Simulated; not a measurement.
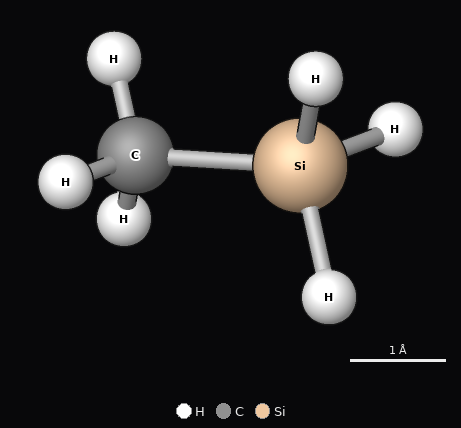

Fig. 1: The structure (ball-and-stick view, seen at a tilt).

**Single-point calculation, with input and output: CH₆Si**

- system: CH₆Si
- method: RKS CAM-B3LYP-D4/def2-TZVPP

The geometry comes from this level: PBE0-D4/def2-TZVP.

### Input
```yaml
crystal:
  periodic: [false, false, false]
  atoms:
    - {symbol: H, position_ang: [-1.222741, 0.955881, 0.743611]}
    - {symbol: C, position_ang: [-0.556180, 0.785002, 1.591814]}
    - {symbol: Si, position_ang: [1.065085, 0.044437, 1.023975]}
    - {symbol: H, position_ang: [-1.062864, 0.118029, 2.292790]}
    - {symbol: H, position_ang: [-0.391424, 1.741750, 2.092251]}
    - {symbol: H, position_ang: [1.753008, 0.954145, 0.068146]}
    - {symbol: H, position_ang: [1.972055, -0.186324, 2.180944]}
    - {symbol: H, position_ang: [0.838354, -1.259467, 0.343642]}
basis:
  gaussian: {orbitals: def2-TZVPP}
hamiltonian: {xc: {name: CAM-B3LYP}, dispersion: d4}
```

Run on 8 threads of Arm Neoverse V2, 23 GiB of memory available, shared host.

Launch command:
```bash
dft run in.yaml --threads 8 --pin off --events-out ev --progress --plain --max-ram 19148MiB
```

### Log
```
Functional definition: CAM-B3LYP
  name "CAM-B3LYP"
  cite "Yanai, Tew & Handy, Chem. Phys. Lett. 393, 51 (2004) doi:10.1016/j.cplett.2004.06.011"
  cite "Iikura, Tsuneda, Yanai & Hirao, J. Chem. Phys. 115, 3540 (2001) doi:10.1063/1.1383587"
  cite "Becke, Phys. Rev. A 38, 3098 (1988) doi:10.1103/PhysRevA.38.3098"
  cite "Lee, Yang & Parr, Phys. Rev. B 37, 785 (1988) doi:10.1103/PhysRevB.37.785"
  cite "Vosko, Wilk & Nusair, Can. J. Phys. 58, 1200 (1980) doi:10.1139/p80-159"
  parameter alpha = 0.19
  parameter beta = 0.46
  parameter omega = 0.33/bohr
  parameter ac = 0.81
  # Exact exchange under (alpha + beta erf(omega r))/r, Becke's under what is left of 1/r.
  exchange = (1 - alpha - beta)*b88_x + beta*b88_x_sr(omega) + alpha*exact_x + beta*exact_x_lr(omega)
  correlation = (1 - ac)*vwn5_c + ac*lyp_c
825 factors; their error is unknown
228 factors; integrals over basis functions are off by at most 1.5e-5 eV
mean field evaluation 1: about -9009.0557 eV, gradient 4.1e1 eV
mean field evaluation 2: about -9009.4410 eV, gradient 3.7e1 eV
mean field evaluation 4: about -9012.6957 eV, gradient 3.2e-1 eV
mean field evaluation 8: about -9012.6972 eV, gradient 1.0e-2 eV
mean field -9012.69721530 eV, -331.2105136366 hartree, gradient 3.6e-5 eV, S^2 0.000000; 0 other end points of the search recorded, 0 dependent functions left out
reference -9012.69733474 eV, -331.2105180261 hartree; 13, 13 occupied and 144, 144 virtual orbitals, 825 factors
Total energy: -9012.78137592 eV, -331.2136064823 hartree
```

### Key numbers

- outcome: converged
- total energy: −9012.7814 eV
- mean-field energy: −9012.6973 eV
- dispersion energy: −0.0840 eV
- SCF solution under orbital rotations: stable
- peak memory: 0.5 GiB

The CAM-B3LYP-D4/def2-TZVPP run behind this (8 atoms in its input) needed 0.5 s of wall time on 8 threads of Arm Neoverse V2. The machine was shared, and the program was a development build.
